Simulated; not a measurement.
# Cs2: geometry and frequencies at several levels

Wanted for Cs2: geometry and frequencies at several levels.

Computed with an electronic-structure code (the levels named in each step, unless a step's input says otherwise).

**What is known from experiment.**

Bichromatic photoassociation of ultracold caesium in a magneto-optical trap, at about $0.2$ mK, gives rotational constants for single high vibrational levels of the long-range $0_u^+$ state ($A\,^1\Sigma_u^+ \sim b\,^3\Pi_u$) below the $6S_{1/2}+6P_{1/2}$ asymptote. $B_v$ is $53.34 \pm 2.1$ MHz at $v=487$, $48.29 \pm 2.3$ MHz at $v=494$ and $53.57 \pm 1.7$ MHz at $v=498$ [1]. The last comes from a new scan, made after the earlier data for that level were found to have been processed with a mistaken frequency difference [1]. An earlier result quoted for $v=510$ is $40.25 \pm 2$ MHz [1]. Higher up, $B_v$ is $25.29 \pm 2.8$ MHz at $v=522$, $24.41 \pm 2$ MHz at $v=530$, $16.52 \pm 2.4$ MHz at $v=542$, $16.09 \pm 2.5$ MHz at $v=550$ and $15.92 \pm 2.1$ MHz at $v=558$ [1]. The constants thus fall towards dissociation overall, but not monotonically: the value at $v=494$ lies below that at $v=498$. They are to be compared with averages over the computed vibrational wavefunctions of the coupled states, not with a constant at the potential minimum.

Photoassociation with a wavelength meter places the $J=2$ levels of the same state relative to the asymptote: $-68.854$ cm$^{-1}$ for $v=487$ and $-7.612$ cm$^{-1}$ for $v=558$, with $-37.312$ cm$^{-1}$ quoted from earlier work for $v=510$ [1].

Resonance-enhanced multiphoton ionization of cold dimers formed by photoassociation locates the $(3)\,^3\Sigma_g^+$ state ($6s+7s$). The almost constant spacing of nine successive vibrational levels gives a harmonic constant of about $28.9 \pm 0.5$ cm$^{-1}$ [2]. The minimum lies $16092.8 \pm 0.5$ cm$^{-1}$ above that of the experimental $a\,^3\Sigma_u^+$ curve, a distance deduced with the help of the assigned $v'=0$ line [2].

Earlier laser-induced fluorescence and resonant two-photon ionization put the minimum of the lowest component, $\Omega=0^+$, of $(2)\,^3\Pi_g$ ($6s+5d$) at $13928 \pm 1$ cm$^{-1}$ above the $a\,^3\Sigma_u^+$ minimum [2]. A calculation without spin-orbit coupling gives the centre of the multiplet, which lies higher.

Earlier laser spectroscopy also yielded an experimental potential curve for $a\,^3\Sigma_u^+$, with an equilibrium distance of $12.32$ bohr; the computed curve with which it is compared has a shorter one, $11.97$ bohr [2].

Sources

[1] "Bichromatic Photoassociation Spectroscopy for the Determination of Rotational Constants of Cs2 0u+ Long-Range State below the 6S1/2 + 6P1/2 Asymptote" (2020, doi:10.3390/molecules25173963)
[2] "Photoionization spectroscopy of excited states of cold cesium dimers" (2010, arXiv:1005.3283)

The runs below aren't set against these values.

### Step 1. The system as given

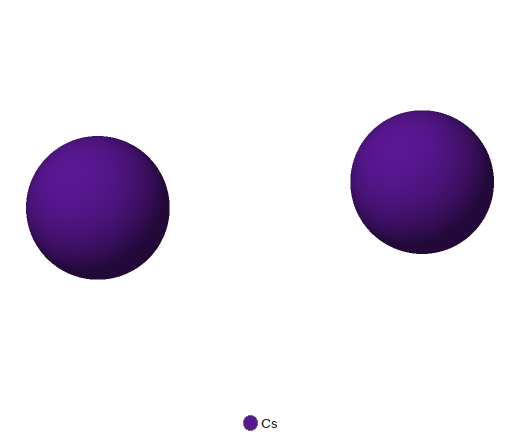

The starting structure, seen from a chosen angle (caesium purple).

As a file:

```xyz
2

Cs    0.0000    0.0000    0.0000
Cs    0.0000    0.0000    5.4151
```

### Step 2. A rough first relaxation, PBE-D4/def2-SVP

This run stands in another session on the same molecule. It ended at:

```xyz
2

Cs    0.0000    0.0000    0.3303
Cs    0.0000    0.0000    5.0848
```

### Step 3. Relaxation, HF/def2-SVP

input.yaml reads:

```yaml
crystal:
  periodic: [false, false, false]
  atoms:
    - { symbol: Cs, position_ang: [0.0, 0.0, 0.33028575] }
    - { symbol: Cs, position_ang: [0.0, 0.0, 5.08477425] }
basis:
  gaussian: { orbitals: def2-SVP }
hamiltonian:
  xc: hf
relax:
  f_tol: 0.002
  max_steps: 150
```

Command:

```bash
> dft run input.yaml --threads 1 --pin off --max-ram 2560MiB --backend cpu --events-out ev --progress --plain --runs-dir out
```

The program printed, shortened:

```text
Warning: RAYON_NUM_THREADS=1 ignored (pool sized by the plan → 1); use --threads N
[...]
Functional definition: HF
[...]
486 factors; integrals over basis functions are off by at most 3.8e-4 eV
[...]
mean field -1080.38200176 eV, -39.7033062553 hartree, gradient 1.3e-5 eV, S^2 0.000000; 0 other end points of the search recorded, 0 dependent functions left out
[...]
reference -1080.38200176 eV, -39.7033062553 hartree; 9, 9 occupied and 39, 39 virtual orbitals, 486 factors
relax step   1: F+E_penalty+E_count = -1080.38200176 eV  Δ(F+E_penalty+E_count) = +0.000e0 eV  max|allowed force component| = 1.183e-1 eV/Å  Δτ_max = 0.0000 Å  (25 SCF iters, accepted)
[...]
relax step   4: F+E_penalty+E_count = -1080.39885419 eV  Δ(F+E_penalty+E_count) = -2.450e-4 eV  max|allowed force component| = 1.788e-3 eV/Å  Δτ_max = 0.0165 Å  (24 SCF iters, accepted)
[...]
relax step   5: F+E_penalty+E_count = -1080.39885893 eV  Δ(F+E_penalty+E_count) = -4.740e-6 eV  max|allowed force component| = 3.671e-5 eV/Å  Δτ_max = 0.0026 Å  (24 SCF iters, accepted)
486 factors; integrals over basis functions are off by at most 4.0e-4 eV
mean field -1080.39885893 eV, -39.7039257450 hartree, gradient 1.8e-5 eV, S^2 0.000000; 1 other end points of the search recorded, 0 dependent functions left out
[...]
reference -1080.39885893 eV, -39.7039257450 hartree; 9, 9 occupied and 39, 39 virtual orbitals, 486 factors
Total energy: -1080.39885893 eV, -39.7039257450 hartree
Atom 0 at    -0.000000    -0.000000     0.180216 Å, force    -0.000000    -0.000000    -0.000037 eV/Å
Atom 1 at     0.000000     0.000000     5.234844 Å, force    -0.000000     0.000000     0.000037 eV/Å
Dipole moment:     0.000000     0.000000     0.000000 e Å
```

Run time: 2.6 s. Hardware: 1 thread of Arm Neoverse N1, shared host; peak memory 0.078 GiB.

Step by step:

```csv
step,E - E(step 1) (eV),largest force component (eV/Å)
1,0.0000,0.1183
2,-0.0020,0.1105
3,-0.0166,0.0131
4,-0.0169,0.0018
5,-0.0169,0.0000
```

Step 1 is the start.

Before: Bond lengths: Cs1–Cs2 4.754 Å.

After: Bond lengths: Cs1–Cs2 5.055 Å.

### Step 4. Frequencies, HF/def2-SVP

input.yaml reads:

```yaml
crystal:
  periodic: [false, false, false]
  atoms:
    - { symbol: Cs, position_ang: [0.0, 0.0, 0.18021572] }
    - { symbol: Cs, position_ang: [0.0, 0.0, 5.23484428] }
basis:
  gaussian: { orbitals: def2-SVP }
hamiltonian:
  xc: hf
phonons: {}
```

Command:

```bash
> dft run input.yaml --threads 1 --pin off --max-ram 2560MiB --backend cpu --events-out ev --progress --plain --runs-dir out
```

The program printed, shortened:

```text
Warning: RAYON_NUM_THREADS=1 ignored (pool sized by the plan → 1); use --threads N
[...]
[... 1 set-up line as earlier in the session ...]
[...]
486 factors; integrals over basis functions are off by at most 4.0e-4 eV
[...]
mean field -1080.39885893 eV, -39.7039257450 hartree, gradient 1.2e-5 eV, S^2 0.000000; 0 other end points of the search recorded, 0 dependent functions left out
[...]
reference -1080.39885893 eV, -39.7039257450 hartree; 9, 9 occupied and 39, 39 virtual orbitals, 486 factors
[...]
486 factors; integrals over basis functions are off by at most 4.0e-4 eV
[...]
mean field -1080.39885893 eV, -39.7039257450 hartree, gradient 4.2e-7 eV, S^2 0.000000; 0 other end points of the search recorded, 0 dependent functions left out
[...]
reference -1080.39885893 eV, -39.7039257450 hartree; 9, 9 occupied and 39, 39 virtual orbitals, 486 factors
[...]
486 factors; integrals over basis functions are off by at most 4.0e-4 eV
[...]
486 factors; integrals over basis functions are off by at most 4.0e-4 eV
[...]
mean field -1080.39885779 eV, -39.7039257031 hartree, gradient 1.2e-6 eV, S^2 0.000000; 0 other end points of the search recorded, 0 dependent functions left out
[...]
reference -1080.39885779 eV, -39.7039257031 hartree; 9, 9 occupied and 39, 39 virtual orbitals, 486 factors
[...]
486 factors; integrals over basis functions are off by at most 4.0e-4 eV
mean field -1080.39885797 eV, -39.7039257098 hartree, gradient 1.2e-6 eV, S^2 0.000000; 0 other end points of the search recorded, 0 dependent functions left out
[...]
reference -1080.39885797 eV, -39.7039257098 hartree; 9, 9 occupied and 39, 39 virtual orbitals, 486 factors
Total energy: -1080.39885893 eV, -39.7039257450 hartree
Atom 0 at     0.000000     0.000000     0.180216 Å, force    -0.000000     0.000000    -0.000036 eV/Å
Atom 1 at     0.000000     0.000000     5.234844 Å, force     0.000000     0.000000     0.000036 eV/Å
Dipole moment:    -0.000000    -0.000000    -0.000000 e Å
Vibrations: 37.06 cm⁻¹, zero-point energy 0.002298 eV
```

Run time: 2.6 s. Hardware: 1 thread of Arm Neoverse N1, shared host; peak memory 0.078 GiB.

Harmonic frequencies (cm⁻¹; negative: imaginary): 37.

### Step 5. Relaxation, LDA/def2-SVP

input.yaml reads:

```yaml
crystal:
  periodic: [false, false, false]
  atoms:
    - { symbol: Cs, position_ang: [0.0, 0.0, 0.33028575] }
    - { symbol: Cs, position_ang: [0.0, 0.0, 5.08477425] }
basis:
  gaussian: { orbitals: def2-SVP }
hamiltonian:
  xc: lda
relax:
  f_tol: 0.002
  max_steps: 150
```

Command:

```bash
> dft run input.yaml --threads 1 --pin off --max-ram 2560MiB --backend cpu --events-out ev --progress --plain --runs-dir out
```

The program printed, shortened:

```text
Warning: RAYON_NUM_THREADS=1 ignored (pool sized by the plan → 1); use --threads N
[...]
Functional definition: SPW92
[...]
508 factors; their error is unknown
[...]
mean field -1092.89054377 eV, -40.1629866956 hartree, gradient 3.3e-5 eV, S^2 0.000000; 0 other end points of the search recorded, 0 dependent functions left out
[...]
reference -1092.89057773 eV, -40.1629879437 hartree; 9, 9 occupied and 39, 39 virtual orbitals, 508 factors
relax step   1: F+E_penalty+E_count = -1092.89054377 eV  Δ(F+E_penalty+E_count) = +0.000e0 eV  max|allowed force component| = 7.941e-2 eV/Å  Δτ_max = 0.0000 Å  (26 SCF iters, accepted)
[...]
relax step   4: F+E_penalty+E_count = -1092.89921981 eV  Δ(F+E_penalty+E_count) = -2.378e-4 eV  max|allowed force component| = 2.041e-3 eV/Å  Δτ_max = 0.0188 Å  (25 SCF iters, accepted)
[...]
relax step   5: F+E_penalty+E_count = -1092.89922453 eV  Δ(F+E_penalty+E_count) = -4.718e-6 eV  max|allowed force component| = 1.958e-4 eV/Å  Δτ_max = 0.0021 Å  (19 SCF iters, accepted)
508 factors; their error is unknown
mean field -1092.89922453 eV, -40.1633057076 hartree, gradient 7.8e-6 eV, S^2 0.000000; 1 other end points of the search recorded, 0 dependent functions left out
[...]
reference -1092.89925772 eV, -40.1633069276 hartree; 9, 9 occupied and 39, 39 virtual orbitals, 508 factors
Total energy: -1092.89925772 eV, -40.1633069276 hartree
Atom 0 at     0.000000    -0.000000     0.434221 Å, force    -0.000000    -0.000000     0.000196 eV/Å
Atom 1 at    -0.000000     0.000000     4.980839 Å, force     0.000000     0.000000    -0.000196 eV/Å
Dipole moment:     0.000000    -0.000000    -0.000000 e Å
```

Run time: 10 s. Hardware: 1 thread of Arm Neoverse N1, shared host; peak memory 0.12 GiB.

Relaxation path:

```
step  energy from step 1 (eV)  largest force component (eV/Å)
   1                   0.0000                          0.0794
   2                  -0.0009                          0.0756
   3                  -0.0084                          0.0148
   4                  -0.0087                          0.0020
   5                  -0.0087                          0.0002
```

Step 1 is the start.

Before: Bond lengths: Cs1–Cs2 4.754 Å.

After: Bond lengths: Cs1–Cs2 4.547 Å.

### Step 6. Frequencies, LDA/def2-SVP

input.yaml reads:

```yaml
crystal:
  periodic: [false, false, false]
  atoms:
    - { symbol: Cs, position_ang: [0.0, 0.0, 0.4342211] }
    - { symbol: Cs, position_ang: [0.0, 0.0, 4.9808389] }
basis:
  gaussian: { orbitals: def2-SVP }
hamiltonian:
  xc: lda
phonons: {}
```

Command:

```bash
> dft run input.yaml --threads 1 --pin off --max-ram 2560MiB --backend cpu --events-out ev --progress --plain --runs-dir out
```

The program printed, shortened:

```text
Warning: RAYON_NUM_THREADS=1 ignored (pool sized by the plan → 1); use --threads N
[...]
[... 1 set-up line as earlier in the session ...]
[...]
508 factors; their error is unknown
[...]
mean field -1092.89922453 eV, -40.1633057076 hartree, gradient 3.0e-6 eV, S^2 0.000000; 0 other end points of the search recorded, 0 dependent functions left out
[...]
reference -1092.89925772 eV, -40.1633069276 hartree; 9, 9 occupied and 39, 39 virtual orbitals, 508 factors
[...]
508 factors; their error is unknown
[...]
mean field -1092.89922453 eV, -40.1633057076 hartree, gradient 7.2e-7 eV, S^2 0.000000; 0 other end points of the search recorded, 0 dependent functions left out
[...]
reference -1092.89925772 eV, -40.1633069276 hartree; 9, 9 occupied and 39, 39 virtual orbitals, 508 factors
[...]
508 factors; their error is unknown
[...]
reference -1092.89925772 eV, -40.1633069276 hartree; 9, 9 occupied and 39, 39 virtual orbitals, 508 factors
[...]
508 factors; their error is unknown
mean field -1092.89922364 eV, -40.1633056751 hartree, gradient 3.1e-6 eV, S^2 0.000000; 0 other end points of the search recorded, 0 dependent functions left out
[...]
reference -1092.89925683 eV, -40.1633068948 hartree; 9, 9 occupied and 39, 39 virtual orbitals, 508 factors
[...]
508 factors; their error is unknown
mean field -1092.89922267 eV, -40.1633056393 hartree, gradient 3.1e-6 eV, S^2 0.000000; 0 other end points of the search recorded, 0 dependent functions left out
[...]
reference -1092.89925587 eV, -40.1633068596 hartree; 9, 9 occupied and 39, 39 virtual orbitals, 508 factors
Total energy: -1092.89925772 eV, -40.1633069276 hartree
Atom 0 at     0.000000     0.000000     0.434221 Å, force    -0.000000    -0.000000     0.000196 eV/Å
Atom 1 at     0.000000     0.000000     4.980839 Å, force     0.000000     0.000000    -0.000196 eV/Å
Dipole moment:     0.000000    -0.000000    -0.000000 e Å
Vibrations: 42.39 cm⁻¹, zero-point energy 0.002628 eV
```

Run time: 7.5 s. Hardware: 1 thread of Arm Neoverse N1, shared host; peak memory 0.11 GiB.

Harmonic frequencies (cm⁻¹; negative: imaginary): 42.

### Step 7. Relaxation, PBE-D4/def2-SVP

input.yaml reads:

```yaml
crystal:
  periodic: [false, false, false]
  atoms:
    - { symbol: Cs, position_ang: [0.0, 0.0, 0.33028575] }
    - { symbol: Cs, position_ang: [0.0, 0.0, 5.08477425] }
basis:
  gaussian: { orbitals: def2-SVP }
hamiltonian:
  xc: pbe
  dispersion: d4
relax:
  f_tol: 0.002
  max_steps: 150
```

Command:

```bash
> dft run input.yaml --threads 1 --pin off --max-ram 2560MiB --backend cpu --events-out ev --progress --plain --runs-dir out
```

The program printed, shortened:

```text
Warning: RAYON_NUM_THREADS=1 ignored (pool sized by the plan → 1); use --threads N
[...]
Functional definition: PBE
[...]
508 factors; their error is unknown
[...]
mean field -1096.94223125 eV, -40.3118834642 hartree, gradient 2.1e-6 eV, S^2 0.000000; 0 other end points of the search recorded, 0 dependent functions left out
[...]
reference -1096.94227055 eV, -40.3118849085 hartree; 9, 9 occupied and 39, 39 virtual orbitals, 508 factors
relax step   1: F+E_penalty+E_count = -1096.95175281 eV  Δ(F+E_penalty+E_count) = +0.000e0 eV  max|allowed force component| = 2.420e-3 eV/Å  Δτ_max = 0.0000 Å  (30 SCF iters, accepted)
[...]
relax step   2: F+E_penalty+E_count = -1096.95175365 eV  Δ(F+E_penalty+E_count) = -8.331e-7 eV  max|allowed force component| = 2.288e-3 eV/Å  Δτ_max = 0.0002 Å  (16 SCF iters, accepted)
[...]
relax step   3: F+E_penalty+E_count = -1096.95176067 eV  Δ(F+E_penalty+E_count) = -7.019e-6 eV  max|allowed force component| = 1.083e-5 eV/Å  Δτ_max = 0.0031 Å  (18 SCF iters, accepted)
508 factors; their error is unknown
[...]
mean field -1096.94223626 eV, -40.3118836485 hartree, gradient 1.3e-5 eV, S^2 0.000000; 1 other end points of the search recorded, 0 dependent functions left out
[...]
reference -1096.94227554 eV, -40.3118850920 hartree; 9, 9 occupied and 39, 39 virtual orbitals, 508 factors
Total energy: -1096.95179994 eV, -40.3122351073 hartree
Atom 0 at    -0.000000    -0.000000     0.333540 Å, force     0.000000    -0.000000    -0.000011 eV/Å
Atom 1 at     0.000000     0.000000     5.081520 Å, force    -0.000000     0.000000     0.000011 eV/Å
Dipole moment:    -0.000000    -0.000000    -0.000000 e Å
```

Wall time 11 s (1 thread of Arm Neoverse N1, shared host); peak memory 0.12 GiB.

Relaxation path:

| step | E - E(step 1) (eV) | largest force component (eV/Å) |
| --- | --- | --- |
| 1 | 0.0000 | 0.0024 |
| 2 | 0.0000 | 0.0023 |
| 3 | 0.0000 | 0.0000 |

Step 1 is the start.

Before: Bond lengths: Cs1–Cs2 4.754 Å.

After: Bond lengths: Cs1–Cs2 4.748 Å.

### Step 8. Frequencies, PBE-D4/def2-SVP

input.yaml reads:

```yaml
crystal:
  periodic: [false, false, false]
  atoms:
    - { symbol: Cs, position_ang: [0.0, 0.0, 0.33354028] }
    - { symbol: Cs, position_ang: [0.0, 0.0, 5.08151972] }
basis:
  gaussian: { orbitals: def2-SVP }
hamiltonian:
  xc: pbe
  dispersion: d4
phonons: {}
```

Command:

```bash
> dft run input.yaml --threads 1 --pin off --max-ram 2560MiB --backend cpu --events-out ev --progress --plain --runs-dir out
```

The program printed, shortened:

```text
Warning: RAYON_NUM_THREADS=1 ignored (pool sized by the plan → 1); use --threads N
[...]
[... 1 set-up line as earlier in the session ...]
[...]
508 factors; their error is unknown
[...]
mean field -1096.94223626 eV, -40.3118836485 hartree, gradient 2.1e-6 eV, S^2 0.000000; 0 other end points of the search recorded, 0 dependent functions left out
[...]
reference -1096.94227554 eV, -40.3118850920 hartree; 9, 9 occupied and 39, 39 virtual orbitals, 508 factors
[...]
508 factors; their error is unknown
mean field -1096.94223626 eV, -40.3118836485 hartree, gradient 5.5e-8 eV, S^2 0.000000; 0 other end points of the search recorded, 0 dependent functions left out
[...]
reference -1096.94227554 eV, -40.3118850920 hartree; 9, 9 occupied and 39, 39 virtual orbitals, 508 factors
[...]
508 factors; their error is unknown
[...]
reference -1096.94227554 eV, -40.3118850920 hartree; 9, 9 occupied and 39, 39 virtual orbitals, 508 factors
[...]
508 factors; their error is unknown
mean field -1096.94223394 eV, -40.3118835630 hartree, gradient 2.5e-6 eV, S^2 0.000000; 0 other end points of the search recorded, 0 dependent functions left out
[...]
reference -1096.94227321 eV, -40.3118850062 hartree; 9, 9 occupied and 39, 39 virtual orbitals, 508 factors
[...]
508 factors; their error is unknown
mean field -1096.94223622 eV, -40.3118836471 hartree, gradient 2.5e-6 eV, S^2 0.000000; 0 other end points of the search recorded, 0 dependent functions left out
[...]
reference -1096.94227551 eV, -40.3118850909 hartree; 9, 9 occupied and 39, 39 virtual orbitals, 508 factors
Total energy: -1096.95179994 eV, -40.3122351073 hartree
Atom 0 at     0.000000     0.000000     0.333540 Å, force     0.000000    -0.000000    -0.000011 eV/Å
Atom 1 at     0.000000     0.000000     5.081520 Å, force    -0.000000     0.000000     0.000011 eV/Å
Dipole moment:     0.000000     0.000000    -0.000000 e Å
Vibrations: 39.42 cm⁻¹, zero-point energy 0.002443 eV
```

Wall time 12 s (1 thread of Arm Neoverse N1, shared host); peak memory 0.12 GiB.

Harmonic frequencies (cm⁻¹; negative: imaginary): 39.

### Step 9. Geometries side by side

```tsv
level	Cs1–Cs2 (Å)	rotational constants (MHz)	dipole (D)	highest frequency (cm⁻¹)	CPU time
HF/def2-SVP	5.0546	297.66	0.00	37	2.5 s
LDA/def2-SVP	4.5466	367.9	0.00	42	10 s
PBE-D4/def2-SVP	4.7480	337.35	0.00	39	11 s
```

Constants are for the commonest isotopes at the equilibrium geometry; times are CPU times of the relaxations.

### Step 10. Outcome

| quantity | value |
| --- | --- |
| Cs1–Cs2 at PBE-D4/def2-SVP | 4.748 Å |
| frequencies at PBE-D4/def2-SVP | 39 cm⁻¹ |

What this shows: The Cs–Cs distance spreads over 0.508 Å, from LDA/def2-SVP (shortest) to HF/def2-SVP. No mode is imaginary, so the geometry is a minimum. Heavy atoms carry effective core potentials in def2 sets, and spin-orbit coupling is left out.
